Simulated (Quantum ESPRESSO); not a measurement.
Consider Al2O3, space group R3m.

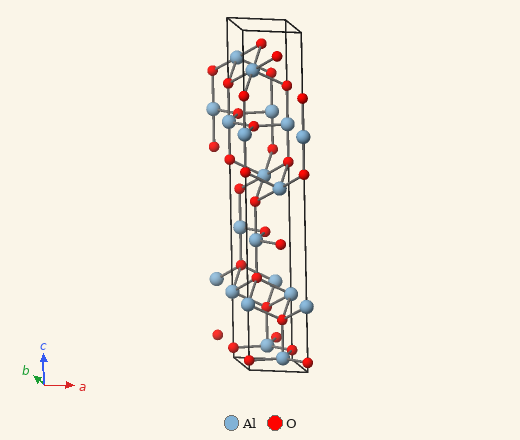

The structure (aluminium light blue, oxygen red). Bonds to atoms that aren't drawn are left out. 1×2×1 conventional cells are drawn. Some periodic images of atoms are drawn too.

It takes space group R3m (No. 160, trigonal). The conventional cell has a = 3.020 Å, b = 3.020 Å, c = 17.337 Å, α = 90.00°, β = 90.00°, γ = 120.00°. Nearest to Al lie 6 O at 1.97 to 1.99 Å. Nearest to Al lie 5 O at 1.74 to 1.96 Å. Nearest to O lie 3 Al at 1.74 Å. Nearest to O lie 4 Al at 1.93 to 1.99 Å. Nearest to O lie 4 Al at 1.96 to 1.97 Å. Farther neighbours and most contacts between anions are not listed.

```xyz
5
Lattice="1.5101 0.8718 5.7789 -1.5101 0.8718 5.7789 0.0000 -1.7437 5.7789" Properties=species:S:1:pos:R:3 pbc="T T T"
Al    0.0000    0.0000   13.9920
Al    0.0000    0.0000    5.3175
O     0.0000    0.0000   16.8475
O     0.0000    0.0000    7.2451
O     0.0000    0.0000    3.3551
```

Computed with Quantum ESPRESSO 7.5: DFT PBEsol, scalar-relativistic, plane waves, GBRV ultrasoft pseudopotentials. Settings: cutoff 45 Ry, 9×9×9 k-mesh, fixed occupations, response threshold 1.00e-16, field response on, q point (0, 0, 0). The continuum model cannot tell whether a carrier traps itself on a few atoms, as holes do in many halides and oxides. Semilocal functionals usually give gaps that are too small, and light masses that are too light along with them.

Q: What does the calculation give for the ε∞?

With one main axis (trigonal system), two principal values must be equal and the third, along that axis, is free. The principal values of the ε∞ are 3.23, 3.36 and 3.36.

ε∞:

```
3.36 0.00 0.00
0.00 3.36 0.00
0.00 0.00 3.23
```

Wall times in the study that this comes from, which may hold more runs than are used here (PBEsol, Al2O3, 5 atoms, cutoff 45 Ry), on shared hosts:

| program | run | k-mesh | dense mesh | hardware | runs | wall time |
| --- | --- | --- | --- | --- | --- | --- |
| Quantum ESPRESSO's pw.x | SCF | 9×9×9 | – | 4 MPI ranks of Arm Neoverse V1 | 2 | 36 to 42 s each |
| Quantum ESPRESSO's pw.x | cell relaxation | 9×9×9 | – | 4 MPI ranks of Arm Neoverse V1 | 1 | 4.3 min |
| Quantum ESPRESSO's pw.x | states at fixed density | 12×12×12 | 12×12×12 | 4 MPI ranks of Arm Neoverse V1 | 1 | 48 s |
| Quantum ESPRESSO's pw.x | bands at fixed density | – | – | 4 MPI ranks of Arm Neoverse V1 | 4 | 5.6 to 38 s each |
| Quantum ESPRESSO's ph.x | phonons by linear response | 9×9×9 | – | 4 MPI ranks of Arm Neoverse V1 | 1 | 22 min |
| Quantum ESPRESSO's dynmat.x | zone-centre modes, IR and Raman | 9×9×9 | – | 1 thread of Arm Neoverse V1 | 3 | 0.46 to 0.47 s each |

Each time is that of one step. Some steps read the files of earlier runs, which need not all be listed here.

[Launcher and loader lines and one remark on files are left out of these logs.]

[Logs are printed without paths, hosts, clocks, repeated set-up lines and the standing remarks that a program may print on its own settings, such as how far it seeks lower states.]

[Hosts, paths, dates, database ids (printed as entryN), source tags and the programs' standing remarks are cut or masked in the printed files.]
